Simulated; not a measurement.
**Run report: Ti3Al5, single-point calculation**

- system: Ti3Al5 (P4/mmm, 16 atoms in the cell)
- method: DFT r2SCAN, scalar-relativistic, plane waves, PAW, no spin polarisation

The structure derives from a Materials Project entry. It belongs to a series of runs on one base structure; here: the relaxed cell repeated 2 times. Figures and captions count atoms from 1; the log counts them from 0 in places.

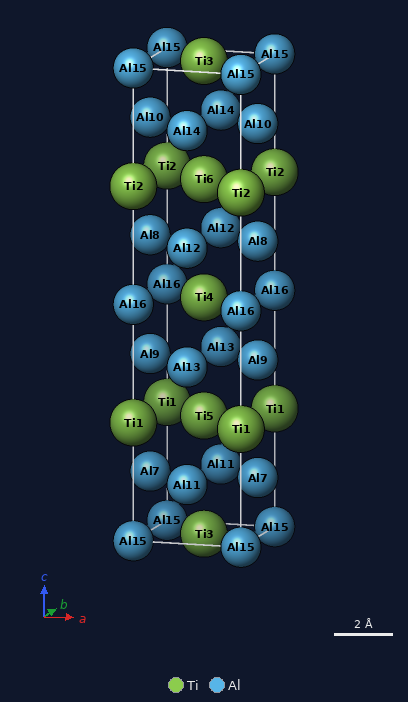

*The structure as given in the input (spheres-only view of the cell of the calculation, seen slightly off an axis; atoms are numbered from 1 in the order of the input). An atom can appear more than once, as a periodic image.*

Input file:
```yaml
crystal:
  lattice:
    - [-3.8982868572, 0.0, 0.0]
    - [0.0, -3.8982868572, 0.0]
    - [0.0, 0.0, 16.6498638869]
  atoms:
    - { symbol: Ti, position: [0.0, 1.0, 0.25] }
    - { symbol: Ti, position: [0.0, 1.0, 0.75] }
    - { symbol: Ti, position: [0.5, 0.5, 0.0] }
    - { symbol: Ti, position: [0.5, 0.5, 0.5] }
    - { symbol: Ti, position: [0.5, 0.5, 0.25] }
    - { symbol: Ti, position: [0.5, 0.5, 0.75] }
    - { symbol: Al, position: [0.0, 0.5, 0.1256654111] }
    - { symbol: Al, position: [0.0, 0.5, 0.6256654111] }
    - { symbol: Al, position: [0.0, 0.5, 0.3743345889] }
    - { symbol: Al, position: [0.0, 0.5, 0.8743345889] }
    - { symbol: Al, position: [0.5, 0.0, 0.1256654111] }
    - { symbol: Al, position: [0.5, 0.0, 0.6256654111] }
    - { symbol: Al, position: [0.5, 0.0, 0.3743345889] }
    - { symbol: Al, position: [0.5, 0.0, 0.8743345889] }
    - { symbol: Al, position: [1.0, 0.0, 0.0] }
    - { symbol: Al, position: [1.0, 0.0, 0.5] }
basis:
  ecutwfc: 500
kpoints:
  mp_grid: { grid: [10, 10, 3] }
hamiltonian:
  xc: r2scan
scf:
  occupations: { method: gaussian, width: 0.15 }
output:
  forces: true
  stress: true
  eigenvalues: true
  write_density: true
  write_potential: true
  elf: true
  volumetric_format: npy
```

Hardware: 2 threads of Oxide Virtual Turin-like (Zen 5), 32 GiB of memory available, shared host.

Launch command:
```bash
dft run input.yaml --threads 2 --pin off --max-ram 5120MiB --backend cpu --events-out ev --progress --plain --runs-dir out
```

What the program printed:
```
Engine: dft, x86_64-unknown-linux-gnu
Pseudopotentials: kind: paw
Pseudopotential: Ti, paw, valence charge 12, recommended cutoff 500 eV (meta_gga), Ti.paw
Pseudopotential: Al, paw, valence charge 3, recommended cutoff 500 eV (meta_gga), Al.paw
Functional definition: r2SCAN
  parameter k0 = 0.174
  parameter k1 = 0.065
  parameter a1 = 4.9479
  exchange = r2scan_x(k0 = k0, k1 = k1, a1 = a1)
  correlation = r2scan_c
Crystal: 16 atoms, lattice volume = 253.022 Å³
Basis set: ecut = 500 eV, 6413 PW (Γ), exchange–correlation on 120×120×500 points (64 copies of the dense FFT grid, shifted against one another)
Bands: 67, of which v1, the nominal top of the filled ones, is band 51 counted from 1 (50 counted from 0)
Symmetry: 32 space group operations
Space group: P4/mmm (ITA 123), of the structure as read, at distance tolerance 6.3e-5 Å
k-points: 42 of 300
Non-local potential: Ti, projectors of the file, l = 0: 3, l = 1: 2, l = 2: 3, l = 3: 1
Non-local potential: Al, projectors of the file, l = 0: 2, l = 1: 2, l = 2: 1
PAW form: soft (Blöchl's): semilocal exchange-correlation on the pseudo side does not see the compensation charge
PAW frozen core: Ti, regenerated for the run's functional (the file was generated under x = pbe(κ = 0.804, μ = 0.2195149727645171), c = pbe(β = 0.06672455060314922))
PAW frozen core: Al, regenerated for the run's functional (the file was generated under x = pbe(κ = 0.804, μ = 0.2195149727645171), c = pbe(β = 0.06672455060314922))
PAW one-centre angular grid: Ti, 590 points (default); XC on 160 Gauss nodes
PAW one-centre angular grid: Al, 302 points (default); XC on 160 Gauss nodes
Initial density: superposition of atomic densities (neutral atoms: chi_scale 0, normalization atom), corrected by the library's trained network
Initial wavefunctions: pseudopotential atomic-orbital guess
Functional: x = r2scan, c = r2scan; τ floored in thin density (d = 2e-4 eV/Å³)
SCF iter   1: F=—  HF=-20437.264477 eV  |F-HF|=—  |Δ(HF+E_count)|=         —  Δρ=1.63e-2  dr2=1.44e0  dr2_τ=1.52e-1  ethr=1.77e-3  ⟨swp⟩=7.3  Hψ=13197  notcnv=0
preconditioner: auto → Kerker (q_TF=auto, 2.345 Å⁻¹)  [metal: Δε(μ)=0.005 eV  Ē_g=5.030 eV  σ=0.150 eV  W_gap=0.02  n_scr=60 (ndim 8)  ℏωp=17.2 eV  f_vac=0.000  D(μ)=9.07/eV (n_scr^D=84)]
SCF iter   2: F=—  HF=-20437.467681 eV  |F-HF|=—  |Δ(HF+E_count)|=   2.03e-1  Δρ=1.40e-2  dr2=8.96e-1  dr2_τ=6.18e-2  ethr=1.41e-3  ⟨swp⟩=3.6  Hψ=5378  notcnv=0  defer=285
SCF iter   3: F=—  HF=-20437.411510 eV  |F-HF|=—  |Δ(HF+E_count)|=   5.62e-2  Δρ=3.51e-3  dr2=8.10e-2  dr2_τ=1.74e-3  ethr=8.79e-4  ⟨swp⟩=2.3  Hψ=3477  notcnv=0  defer=282
SCF iter   4: F=—  HF=-20437.409147 eV  |F-HF|=—  |Δ(HF+E_count)|=   2.36e-3  Δρ=1.76e-3  dr2=1.01e-2  dr2_τ=3.68e-4  ethr=7.94e-5  ⟨swp⟩=1.7  Hψ=2626  notcnv=0  defer=279
SCF iter   5: F=—  HF=-20437.410572 eV  |F-HF|=—  |Δ(HF+E_count)|=   1.42e-3  Δρ=2.22e-3  dr2=2.74e-2  dr2_τ=1.00e-3  ethr=9.85e-6  ⟨swp⟩=2.1  Hψ=4421  notcnv=0  defer=279  recentre
SCF iter   6: F=—  HF=-20437.408845 eV  |F-HF|=—  |Δ(HF+E_count)|=   1.73e-3  Δρ=3.62e-4  dr2=3.48e-4  dr2_τ=1.52e-5  ethr=9.85e-6  ⟨swp⟩=2.0  Hψ=3218  notcnv=0  defer=279
SCF iter   7: F=—  HF=-20437.408814 eV  |F-HF|=—  |Δ(HF+E_count)|=   3.09e-5  Δρ=6.07e-5  dr2=1.07e-5  dr2_τ=1.72e-6  ethr=3.41e-7  ⟨swp⟩=2.0  Hψ=3523  notcnv=0  defer=279
SCF iter   8: F=—  HF=-20437.408706 eV  |F-HF|=—  |Δ(HF+E_count)|=   1.08e-4  Δρ=2.53e-5  dr2=2.07e-6  dr2_τ=8.79e-8  ethr=1.05e-8  ⟨swp⟩=2.0  Hψ=3535  notcnv=0  defer=279
SCF iter   9: F=—  HF=-20437.408706 eV  |F-HF|=—  |Δ(HF+E_count)|=   8.36e-8  Δρ=5.63e-6  dr2=1.43e-7  dr2_τ=5.45e-9  ethr=2.03e-9  ⟨swp⟩=2.0  Hψ=3112  notcnv=0  defer=279
SCF iter  10: F=-20437.408706 eV  HF=-20437.408706 eV  |F-HF|=6.18e-8  |Δ(HF+E_count)|=   2.82e-9  Δρ=2.79e-6  dr2=6.64e-8  dr2_τ=7.73e-10  ethr=9.80e-11  ⟨swp⟩=14.1  Hψ=16524  notcnv=0
SCF 1 converged in 10 iterations: F = -20437.408706 eV  dr2 = 6.64e-8
  greatest PAW one-centre occupation: 1.001 electrons in one spin orbital (limit 2), on the Ti atom at site 1 (counted from 0), in its partial waves of l = 1
```

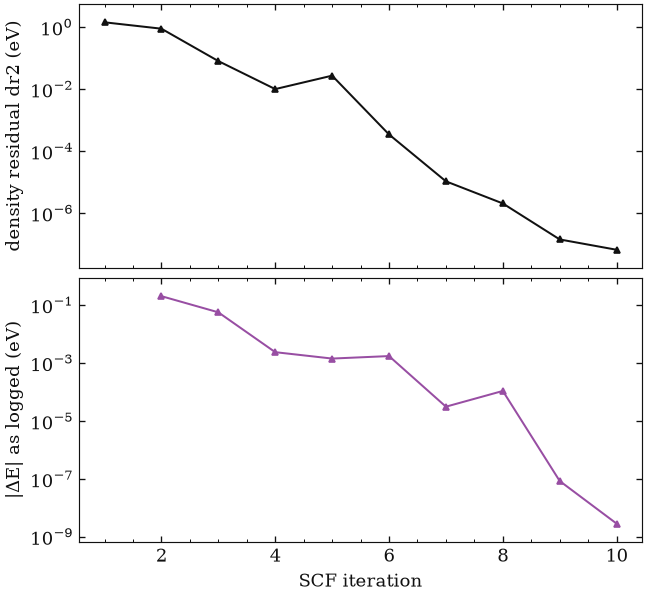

*Convergence of the self-consistent field: density residual dr2 and size of the energy change against the SCF iteration.*

The residual comes down, with one marked jump up, by a factor of about 2.5, at step 5.

```
SCF converged after 10 iterations
Free energy (F): -20437.408706 eV
Harris-Foulkes:  -20437.408706 eV  (|F-HF|=6.18e-8)
Internal energy: -20437.300065 eV  (E = F + TS)
E sigma→0 (E₀):  -20437.354386 eV
Entropy (-TS):   -0.108641 eV (-6.790 meV/atom)
Fermi energy:    10.560996 eV
--- Per-component energies (eV) ---
  E_band       = -1042.229388
  E_kinetic    = 1881.092348
  E_local      = -7352.147336  (includes V_loc(G=0)·N_el)
  E_nonlocal   = 147.329996
  E_hartree    = 3226.694762
  E_xc         = -931.130422
  E_vxc        = -1116.659201  (∫ρ·V_xc dr)
  E_paw        = -11077.109384  (= ΣΔE_a)
  E_vpaw       = -1122.195549  (= ΣTr[D̂ρ^β])
  E_aug_tail   = 0.000555  (compensation charges beyond the density's cutoff)
  E_vtau       = 66.951302  (kinetic-family band-sum trace: ∫τ·v_τ [+ j·A + Jᵃ·Aᵃ] dr)
  E_ewald      = -6329.908761
  E_core_change = -2.121823  (= ΣΔE_core)
  E_smearing   = -0.108641  (= −TS)
  E_closure    = -0.000000  (closes the sum)
  Σ components = -20437.408706   (vs F -20437.408706, Δ=0.00e0)
--- Forces (eV/Å), atoms counted from 1 ---
  atom   1  Ti     0.00000000     0.00000000     0.00000000
  atom   2  Ti     0.00000000     0.00000000     0.00000000
  atom   3  Ti    -0.00000000    -0.00000000     0.00000000
  atom   4  Ti    -0.00000000     0.00000000     0.00000000
  atom   5  Ti    -0.00000000     0.00000000     0.00000000
  atom   6  Ti     0.00000000    -0.00000000     0.00000000
  atom   7  Al    -0.00000000    -0.00000000     0.00159342
  atom   8  Al    -0.00000000    -0.00000000     0.00159342
  atom   9  Al    -0.00000000    -0.00000000    -0.00159342
  atom  10  Al    -0.00000000    -0.00000000    -0.00159342
  atom  11  Al     0.00000000    -0.00000000     0.00159342
  atom  12  Al     0.00000000    -0.00000000     0.00159342
  atom  13  Al     0.00000000    -0.00000000    -0.00159342
  atom  14  Al     0.00000000    -0.00000000    -0.00159342
  atom  15  Al     0.00000000     0.00000000     0.00000000
  atom  16  Al     0.00000000     0.00000000     0.00000000
  max |Σ_I F_I| component: 1.21e-17 eV/Å
--- Stress (GPa, compression-positive) ---
        0.082835       0.000000       0.000000
        0.000000       0.082835       0.000000
        0.000000       0.000000      -0.107540
  P = ⅓ Tr σ = 0.0194 GPa (0.194 kbar)
--- Band table (eV; the first three rows and the last of 42) ---
  k-point 0: bands = ["-48.5582", "-48.5582", "-48.3813", "-48.3813", "-48.0580", "-48.0580", "-23.8025", "-23.8015", "-23.7896", "-23.7896", "-23.7896", "-23.7896", "-23.7641", "-23.7630", "-23.6893", "-23.6893", "-23.6893", "-23.6893", "-23.3721", "-23.3721", "-23.1115", "-23.1115", "-23.1114", "-23.1114", "0.0886", "0.3764", "1.0871", "1.8414", "3.6273", "5.1734", "5.9301", "7.5050", "7.5741", "8.1187", "8.4784", "8.4884", "8.4884", "8.5456", "8.5456", "8.6209", "8.7227", "9.2784", "9.2784", "9.4597", "9.4597", "9.6529", "9.6554", "10.1413", "10.3760", "10.4833", "10.7663", "10.7663", "10.9705", "11.1883", "11.1883", "11.2209", "11.2269", "11.7318", "12.4779", "12.4779", "12.7178", "12.9659", "12.9940", "12.9940", "13.0103", "13.0103", "13.0701"]
  k-point 1: bands = ["-48.5582", "-48.5582", "-48.3813", "-48.3813", "-48.0580", "-48.0580", "-23.8022", "-23.8017", "-23.7896", "-23.7896", "-23.7896", "-23.7896", "-23.7638", "-23.7633", "-23.6893", "-23.6893", "-23.6893", "-23.6893", "-23.3721", "-23.3721", "-23.1114", "-23.1114", "-23.1114", "-23.1114", "0.1406", "0.2758", "1.2774", "1.6370", "3.9355", "4.6072", "6.5666", "7.4693", "7.5209", "7.5553", "8.5014", "8.5014", "8.5150", "8.5298", "8.5298", "8.5861", "9.2423", "9.3215", "9.3215", "9.4114", "9.4114", "9.6536", "9.6548", "9.8066", "10.4498", "10.5645", "10.8604", "10.8604", "11.0662", "11.0662", "11.1317", "11.2224", "11.2254", "11.5211", "12.6599", "12.6599", "12.8081", "12.9544", "12.9544", "12.9782", "13.0200", "13.0200", "13.1079"]
  k-point 2: bands = ["-48.5581", "-48.5581", "-48.3794", "-48.3794", "-48.0598", "-48.0598", "-23.8022", "-23.8012", "-23.7918", "-23.7918", "-23.7894", "-23.7894", "-23.7625", "-23.7615", "-23.6798", "-23.6797", "-23.6779", "-23.6779", "-23.3733", "-23.3733", "-23.1257", "-23.1256", "-23.1236", "-23.1236", "0.1956", "0.4793", "1.1898", "1.9286", "3.7377", "5.2485", "6.0229", "7.2919", "7.4792", "7.6338", "8.0032", "8.0975", "8.3507", "8.5657", "8.6044", "8.7858", "8.8140", "8.8877", "9.3253", "9.3432", "9.4388", "9.7121", "9.7126", "10.3134", "10.4286", "10.6886", "10.7073", "10.8032", "10.9127", "10.9814", "11.1627", "11.1883", "11.7698", "11.7974", "12.4324", "12.5716", "12.6055", "12.8616", "12.8849", "12.9182", "12.9583", "12.9856", "13.3029"]
  k-point 41: bands = ["-48.5562", "-48.5562", "-48.3591", "-48.3591", "-48.0768", "-48.0768", "-23.8103", "-23.8103", "-23.8103", "-23.8103", "-23.7971", "-23.7968", "-23.7743", "-23.7743", "-23.7743", "-23.7743", "-23.7442", "-23.7439", "-23.3832", "-23.3832", "-23.0627", "-23.0627", "-23.0627", "-23.0627", "4.1418", "4.2125", "5.0815", "5.0815", "5.1496", "5.1496", "5.6205", "5.6205", "5.7075", "5.7402", "5.7402", "5.8463", "5.8965", "6.1522", "6.5700", "6.9061", "8.0271", "8.0271", "8.1666", "8.2184", "8.2184", "8.8139", "9.1083", "9.1083", "9.2661", "9.2661", "9.7883", "9.9681", "10.0936", "10.3467", "11.7419", "12.0820", "12.1951", "12.2046", "12.3099", "12.4723", "12.4729", "12.7247", "12.7253", "12.7874", "12.8922", "12.8922", "13.4479"]
```

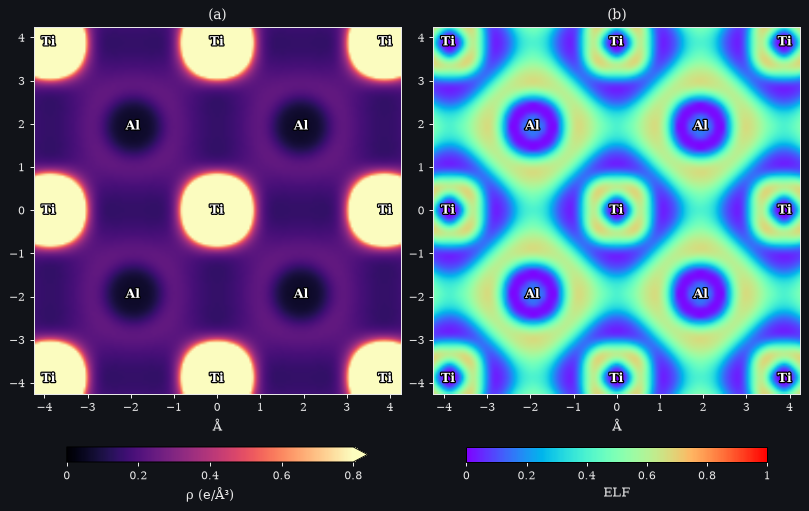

*(a) valence electron density; (b) ELF on the (001) plane of the calculation cell.*

The section cuts through Ti and Al sites. Away from the nuclei the density in this plane falls to 0.14 e/Å³ at its lowest. The strong features right at Ti lie inside the PAW spheres (semicore, d or f shells) and say nothing about bonding. The fields are those of the smooth PAW valence density.

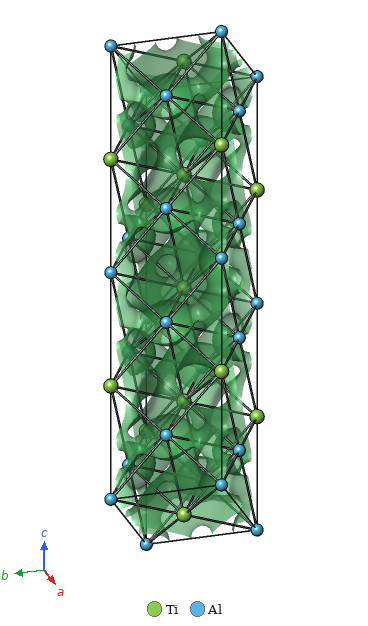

*Isosurface of the ELF at 0.5 (green), seen at an oblique angle. Core shells and regions of very low density are left out. Sticks mark near contacts. The outline is the calculation cell.*

Values along the shortest contacts: Ti–Ti (2.76 Å): the ELF is about 0.30 at the midpoint; no shared electron pair.

Summary:

```csv
quantity,value
outcome,converged
space group (tolerance 0.01 Å),P4/mmm (123)
electrons treated,102
free energy,−20437.4087 eV
Fermi energy,10.561 eV
gap on the k-point mesh,none (metallic)
pressure,0.02 GPa
largest force (length of the vector),0.002 eV/Å
wall time,37 s (CPU time 70 s)
peak memory,1.4 GiB
```
